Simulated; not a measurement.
Li3Hg: single-point calculation

The run: single-point calculation of Li3Hg (4 atoms in the cell). Method and program: DFT, PBE, plane waves, PAW, spin-orbit coupling.

The structure derives from an entry of the Crystallography Open Database.

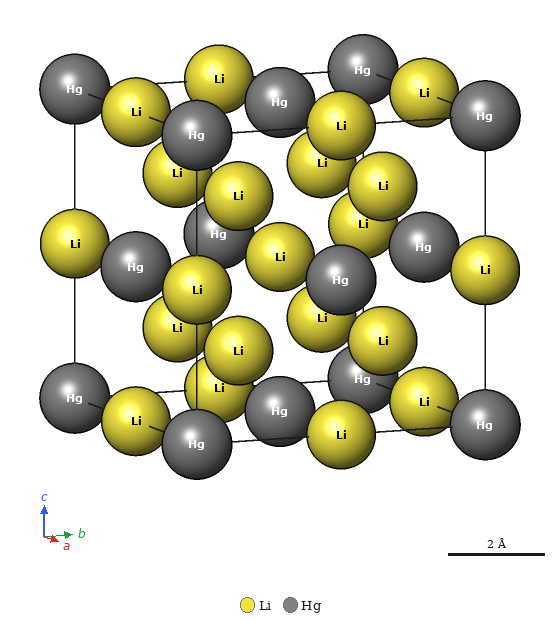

*The structure as given in the input (spheres-only view of the cell 4 times as large as that of the calculation, set on its symmetry axes, seen slightly off an axis).*

Summary:

- outcome: converged
- space group (tolerance 0.01 Å): Fm-3m (225)
- electrons treated: 29
- free energy: −14469.3776 eV
- Fermi energy: 6.298 eV
- net moment of the cell: 0.00 μB
- integrated absolute moment: 0.00 μB
- pressure: −0.71 GPa
- largest force (length of the vector): under 0.001 eV/Å
- hardware: 8 threads of Arm Neoverse V2, 24 GiB of memory available, shared host
- wall time: 2.4 s (CPU time 17 s)
- peak memory: 0.73 GiB

Notes:

Settings chosen away from the usual ones: scf.convergence.dr2_threshold = 0.0001, scf.lower_state_search = "off". These settings are looser than, or depart from, a standard set-up, so the numbers are not reference values for this system. The program warns: the SCF threshold is loose for the printed forces; the SCF threshold is looser than advised for the printed stress.

The input:
```yaml
crystal:
  lattice:
    - [0.0, 3.2805002459, 3.2805002459]
    - [3.2805002459, 0.0, 3.2805002459]
    - [3.2805002459, 3.2805002459, 0.0]
  atoms:
    - { symbol: Li, position: [0.25, 0.25, 0.25] }
    - { symbol: Li, position: [0.75, 0.75, 0.75] }
    - { symbol: Li, position: [0.5, 0.5, 0.5] }
    - { symbol: Hg, position: [0.0, 0.0, 0.0] }
basis:
  ecutwfc: 420
  ecutrho_ratio: 4
kpoints:
  mp_grid: { grid: [8, 8, 8] }
hamiltonian:
  xc: pbe
scf:
  occupations: { method: gaussian, width: 0.05 }
  convergence: { dr2_threshold: 0.0001 }
  lower_state_search: "off"
output:
  forces: true
  stress: true
  write_density: true
  write_potential: true
  elf: true
  volumetric_format: npy
magnetization:
  noncollinear: true
  spin_orbit: true
```

Launched with:
```bash
dft run input.yaml --threads 8 --pin off --max-ram 15360MiB --backend cpu --events-out ev --progress --plain --runs-dir out
```

Output:
```
Warning: scf.convergence.dr2_threshold = 1e-4 eV is looser than this run's default, which is 1e-7 eV or tighter. The error in the forces grows as the threshold's square root, so leave the key out unless less accurate forces are enough
Warning: output.stress: scf.convergence.dr2_threshold = 1e-4 eV is looser than the 4e-10 eV advised for a printed stress (1e-10 eV for each atom of the cell: 4). What an SCF threshold leaves in a stress goes as its square root, and in the free energy as the threshold itself, and one threshold admits the most on a small cell: of the crystals measured, under no hybrid functional and no lock of the moments, on runs that ended without the residual-converged pass, on stresses that held no estimate of that error, the worst erred by over 100 MPa in a component at 1e-7 eV an atom and by under 5 at 1e-10. Set scf.convergence.dr2_threshold to 4e-10 eV or tighter. The threshold is an SCF's pass mark: one that does not reach it within its budget of iterations ends unconverged, or closes short of it on a stop that the run arms, and scf.convergence.dr2_threshold's page says what that costs each kind of run
Engine: dft, aarch64-unknown-linux-gnu
Pseudopotentials: kind: paw_fr
Pseudopotential: Li, paw_fr, valence charge 3, recommended cutoff 420 eV (normal), Li.paw#standard-fr
Pseudopotential: Hg, paw_fr, valence charge 20, recommended cutoff 420 eV (normal), Hg.paw#standard-fr
Functional definition: PBE
  parameter kappa = 0.804
  parameter beta = 0.06672455060314922
  exchange = pbe_x(kappa = kappa, mu = beta*pi^2/3)
  correlation = pbe_c(beta = beta)
non-collinear run that drives no moment, with spin-orbit: no starting moment large enough to seed its density (crystal.atoms[].spin), no starting occupations that ask for one, no magnetisation constraint and no magnetic field, so the semilocal B_xc is pinned to zero
Crystal: 4 atoms, lattice volume = 70.607 Å³
Basis set: ecut = 420 eV, 1411 PW (Γ), exchange–correlation on 64×64×64 points (8 copies of the dense FFT grid, shifted against one another)
Bands: 38, of which v1, the nominal top of the filled ones, is band 29 counted from 1 (28 counted from 0)
Symmetry: 48 space group operations + 48 with time reversal
Magnetic group: BNS 225.117 (UNI 1619), of the structure as read, at distance tolerance 4.1e-5 Å
k-points: 29 of 512
Projection manifold: j_resolved (fully-relativistic pseudo-atomic orbitals)
Non-local potential: Li, projectors of the file, l = 0: 3, l = 1: 4, l = 2: 2
Non-local potential: Hg, projectors of the file, l = 0: 3, l = 1: 4, l = 2: 4, l = 3: 2
PAW form: soft (Blöchl's): semilocal exchange-correlation on the pseudo side does not see the compensation charge
PAW one-centre angular grid: Li, 110 points (default); XC on 64 Gauss nodes
PAW one-centre angular grid: Hg, 590 points (default); XC on 64 Gauss nodes
Initial density: superposition of atomic densities (chi_scale 0.1, normalization cell, long waves kept (reshape's long-wave potential 0.00 eV rms))
Initial wavefunctions: pseudopotential atomic-orbital guess
Functional: x = pbe(κ = 0.804, μ = 0.2195149727645171), c = pbe(β = 0.06672455060314922)
SCF iter   1: F=—  HF=-14471.508878 eV  |F-HF|=—  |Δ(HF+E_count)|=         —  Δρ=7.36e-2  dr2=7.42e0  dr2_m=0.00e0 (ungated)  ethr=3.10e-3  |M|=0.00e0 ∫|m|=0.00e0 μB  |m|>n=0.0e0 m-floor=0.0e0 τ_xc=0.0e0  β_m=0.30  ⟨swp⟩=10.4  Hψ=2915  notcnv=0  defer=8
preconditioner: auto → none  [insulator: Δε(μ)=0.078 eV  Ē_g=7.293 eV  σ=0.050 eV  W_gap=0.62  n_scr=14 (ndim 8)  ℏωp=17.1 eV  f_vac=0.000  D(μ)=1.41/eV (n_scr^D=8)  ε∞_Penn≈6.5]
SCF iter   2: F=—  HF=-14469.468688 eV  |F-HF|=—  |Δ(HF+E_count)|=    2.04e0  Δρ=1.88e-2  dr2=1.65e-1  dr2_m=0.00e0 (ungated)  ethr=3.10e-3  |M|=0.00e0 ∫|m|=0.00e0 μB  |m|>n=0.0e0 m-floor=0.0e0 τ_xc=0.0e0  β_m=0.31  ⟨swp⟩=3.1  Hψ=1234  notcnv=0  defer=120
SCF iter   3: F=—  HF=-14469.401586 eV  |F-HF|=—  |Δ(HF+E_count)|=   6.71e-2  Δρ=1.14e-2  dr2=4.81e-2  dr2_m=0.00e0 (ungated)  ethr=5.69e-4  |M|=0.00e0 ∫|m|=0.00e0 μB  |m|>n=0.0e0 m-floor=0.0e0 τ_xc=0.0e0  β_m=0.51  ⟨swp⟩=2.0  Hψ=739  notcnv=0  defer=120
SCF iter   4: F=—  HF=-14469.377305 eV  |F-HF|=—  |Δ(HF+E_count)|=   2.43e-2  Δρ=1.33e-3  dr2=8.00e-4  dr2_m=0.00e0 (ungated)  ethr=1.66e-4  |M|=0.00e0 ∫|m|=0.00e0 μB  |m|>n=0.0e0 m-floor=0.0e0 τ_xc=0.0e0  β_m=0.71  ⟨swp⟩=2.0  Hψ=1043  notcnv=0  defer=124
SCF iter   5: F=—  HF=-14469.377570 eV  |F-HF|=—  |Δ(HF+E_count)|=   2.65e-4  Δρ=1.71e-4  dr2=1.24e-5  dr2_m=0.00e0 (ungated)  ethr=2.76e-6  |M|=0.00e0 ∫|m|=0.00e0 μB  |m|>n=0.0e0 m-floor=0.0e0 τ_xc=0.0e0  β_m=0.73  ⟨swp⟩=2.3  Hψ=748  notcnv=0  defer=124
SCF iter   6: F=-14469.377566 eV  HF=-14469.377566 eV  |F-HF|=3.50e-8  |Δ(HF+E_count)|=   4.28e-6  Δρ=1.55e-5  dr2=1.01e-7  dr2_m=0.00e0 (ungated)  ethr=4.28e-8  |M|=0.00e0 ∫|m|=0.00e0 μB  |m|>n=0.0e0 m-floor=0.0e0 τ_xc=0.0e0  ⟨swp⟩=15.0  Hψ=4097  notcnv=0
SCF 1 converged in 6 iterations: F = -14469.377566 eV  dr2 = 1.01e-7
  Residual-converged pass: ⟨swp⟩=4.0  Hψ=1234  notcnv=0  max |occ|·‖R‖ = 7.1e-9 eV (tolerance 1.0e-8 eV)  dr2=1.01e-7  dr2_m=0.00e0 (ungated)  dr2_onsite=1.52e-8  max |Δocc| = 2.1e-11
  greatest PAW one-centre occupation: 1.000 electrons in one spin orbital (limit 2), on the Hg atom at site 3 (counted from 0), in its partial waves of l = 0
```

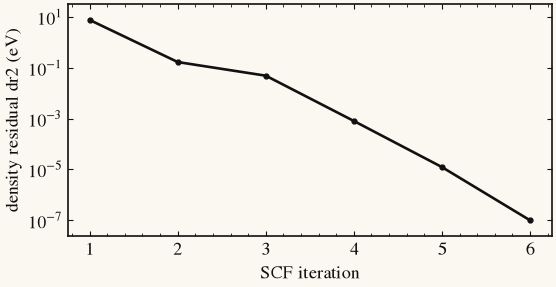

*Convergence of the self-consistent field: density residual dr2 against the SCF iteration.*

The residual falls at every step.

```
SCF converged after 6 iterations
Magnetization: |M| = 0.0000 μB,  M = (+0.0000, +0.0000, +0.0000) μB
Absolute magnetization: 0.0000 μB (∫|m|)
  site 0: m = (+0.0000, +0.0000, +0.0000) μB, |m| = 0.0000 μB  (R = 1.17 Å)
  site 1: m = (+0.0000, +0.0000, +0.0000) μB, |m| = 0.0000 μB  (R = 1.17 Å)
  site 2: m = (+0.0000, +0.0000, +0.0000) μB, |m| = 0.0000 μB  (R = 1.17 Å)
  site 3: m = (+0.0000, +0.0000, +0.0000) μB, |m| = 0.0000 μB  (R = 1.17 Å)
Free energy (F): -14469.377566 eV
Harris-Foulkes:  -14469.377566 eV  (|F-HF|=3.50e-8)
Internal energy: -14469.375192 eV  (E = F + TS)
E sigma→0 (E₀):  -14469.376379 eV
Entropy (-TS):   -0.002374 eV (-0.593 meV/atom)
Fermi energy:    6.298011 eV
--- Per-component energies (eV) ---
  E_band       = -798.083044
  E_kinetic    = 669.217983
  E_local      = -3848.971921  (includes V_loc(G=0)·N_el)
  E_nonlocal   = -45.048130
  E_hartree    = 1601.014150
  E_xc         = -253.417667
  E_vxc        = -304.894588  (∫ρ·V_xc dr)
  E_paw        = -10035.905957  (= ΣΔE_a)
  E_vpaw       = -470.432176  (= ΣTr[D̂ρ^β])
  E_aug_tail   = 0.000873  (compensation charges beyond the density's cutoff)
  E_ewald      = -2556.264523
  E_smearing   = -0.002374  (= −TS)
  E_closure    = -0.000000  (closes the sum)
  Σ components = -14469.377566   (vs F -14469.377566, Δ=0.00e0)
--- Forces (eV/Å), atoms counted from 1 ---
  atom   1  Li    -0.00000000     0.00000000     0.00000000
  atom   2  Li     0.00000000    -0.00000000    -0.00000000
  atom   3  Li     0.00000000    -0.00000000    -0.00000000
  atom   4  Hg     0.00000000    -0.00000000    -0.00000000
  max |Σ_I F_I| component: 1.85e-17 eV/Å
--- Stress (GPa, compression-positive) ---
       -0.709600      -0.000000      -0.000000
        0.000000      -0.709600      -0.000000
       -0.000000       0.000000      -0.709600
  P = ⅓ Tr σ = -0.7096 GPa (-7.096 kbar)
--- Band table (eV; the first three rows and the last of 29) ---
  k-point 0: bands = ["-108.7082", "-108.7082", "-70.7659", "-70.7659", "-52.4680", "-52.4680", "-52.4680", "-52.4680", "-40.2337", "-40.2337", "-39.8396", "-39.8396", "-39.8319", "-39.8319", "-1.8665", "-1.8665", "-1.8665", "-1.8665", "-0.1517", "-0.1517", "-0.1128", "-0.1128", "-0.0345", "-0.0345", "-0.0345", "-0.0345", "8.7108", "8.7108", "9.7144", "9.7144", "9.7144", "9.7144", "10.8320", "10.8320", "10.8320", "10.8320", "11.0037", "11.0037"]
  k-point 1: bands = ["-108.7082", "-108.7082", "-70.7659", "-70.7659", "-52.4680", "-52.4680", "-52.4680", "-52.4680", "-40.2336", "-40.2336", "-39.8394", "-39.8394", "-39.8322", "-39.8322", "-1.8657", "-1.8657", "-1.8578", "-1.8578", "-0.1416", "-0.1416", "-0.0481", "-0.0481", "-0.0241", "-0.0241", "0.0207", "0.0207", "7.7358", "7.7358", "8.9237", "8.9237", "9.3491", "9.3491", "11.2103", "11.2103", "11.4067", "11.4067", "11.4539", "11.4539"]
  k-point 2: bands = ["-108.7082", "-108.7082", "-70.7659", "-70.7659", "-52.4680", "-52.4680", "-52.4680", "-52.4680", "-40.2333", "-40.2333", "-39.8386", "-39.8386", "-39.8331", "-39.8331", "-1.8643", "-1.8643", "-1.8380", "-1.8380", "-0.1203", "-0.1203", "-0.0691", "-0.0691", "0.0024", "0.0024", "0.3986", "0.3986", "5.9792", "5.9792", "8.4680", "8.4680", "8.9492", "8.9492", "10.6444", "10.6444", "10.7397", "10.7397", "11.1327", "11.1327"]
  k-point 28: bands = ["-108.7082", "-108.7082", "-70.7659", "-70.7659", "-52.4681", "-52.4681", "-52.4681", "-52.4681", "-40.2327", "-40.2327", "-39.8361", "-39.8361", "-39.8361", "-39.8361", "-1.8231", "-1.8231", "-1.8223", "-1.8223", "-0.0702", "-0.0702", "-0.0027", "-0.0027", "0.0118", "0.0118", "1.8085", "1.8085", "4.9282", "4.9282", "5.3574", "5.3574", "5.6360", "5.6360", "10.6895", "10.6895", "12.3057", "12.3057", "12.7020", "12.7020"]
```

File rho_z.tsv:
```
# z_ang	rho[e/angstrom^3]	m_x[e/angstrom^3]	m_y[e/angstrom^3]	m_z[e/angstrom^3]	m_norm[e/angstrom^3]
# format = dft-planar-average/11
# lattice	0.000000000	3.280500246	3.280500246
# lattice	3.280500246	0.000000000	3.280500246
# lattice	3.280500246	3.280500246	0.000000000
# sites	4
# site	3	1.640250123	1.640250123	1.640250123
# site	3	4.920750369	4.920750369	4.920750369
# site	3	3.280500246	3.280500246	3.280500246
# site	80	0.000000000	0.000000000	0.000000000
0.000000	1.023668e0	0.000000e0	0.000000e0	0.000000e0	0.000000e0
0.144979	9.838291e-1	0.000000e0	0.000000e0	0.000000e0	0.000000e0
0.289958	8.750471e-1	0.000000e0	0.000000e0	0.000000e0	0.000000e0
0.434937	7.252910e-1	0.000000e0	0.000000e0	0.000000e0	0.000000e0
0.579916	5.731886e-1	0.000000e0	0.000000e0	0.000000e0	0.000000e0
0.724895	4.551475e-1	0.000000e0	0.000000e0	0.000000e0	0.000000e0
0.869874	3.861723e-1	0.000000e0	0.000000e0	0.000000e0	0.000000e0
1.014853	3.530507e-1	0.000000e0	0.000000e0	0.000000e0	0.000000e0
1.159832	3.242640e-1	0.000000e0	0.000000e0	0.000000e0	0.000000e0
1.304811	2.742293e-1	0.000000e0	0.000000e0	0.000000e0	0.000000e0
1.449790	2.053607e-1	0.000000e0	0.000000e0	0.000000e0	0.000000e0
1.594769	1.429255e-1	0.000000e0	0.000000e0	0.000000e0	0.000000e0
1.739748	1.137512e-1	0.000000e0	0.000000e0	0.000000e0	0.000000e0
1.884727	1.286872e-1	0.000000e0	0.000000e0	0.000000e0	0.000000e0
2.029706	1.747854e-1	0.000000e0	0.000000e0	0.000000e0	0.000000e0
2.174685	2.226142e-1	0.000000e0	0.000000e0	0.000000e0	0.000000e0
2.319664	2.427426e-1	0.000000e0	0.000000e0	0.000000e0	0.000000e0
2.464643	2.226142e-1	0.000000e0	0.000000e0	0.000000e0	0.000000e0
2.609622	1.747854e-1	0.000000e0	0.000000e0	0.000000e0	0.000000e0
2.754601	1.286872e-1	0.000000e0	0.000000e0	0.000000e0	0.000000e0
2.899580	1.137512e-1	0.000000e0	0.000000e0	0.000000e0	0.000000e0
3.044559	1.429255e-1	0.000000e0	0.000000e0	0.000000e0	0.000000e0
3.189538	2.053607e-1	0.000000e0	0.000000e0	0.000000e0	0.000000e0
3.334517	2.742293e-1	0.000000e0	0.000000e0	0.000000e0	0.000000e0
3.479496	3.242640e-1	0.000000e0	0.000000e0	0.000000e0	0.000000e0
3.624475	3.530507e-1	0.000000e0	0.000000e0	0.000000e0	0.000000e0
3.769454	3.861723e-1	0.000000e0	0.000000e0	0.000000e0	0.000000e0
3.914433	4.551475e-1	0.000000e0	0.000000e0	0.000000e0	0.000000e0
4.059412	5.731886e-1	0.000000e0	0.000000e0	0.000000e0	0.000000e0
4.204391	7.252910e-1	0.000000e0	0.000000e0	0.000000e0	0.000000e0
4.349370	8.750471e-1	0.000000e0	0.000000e0	0.000000e0	0.000000e0
4.494349	9.838291e-1	0.000000e0	0.000000e0	0.000000e0	0.000000e0
```
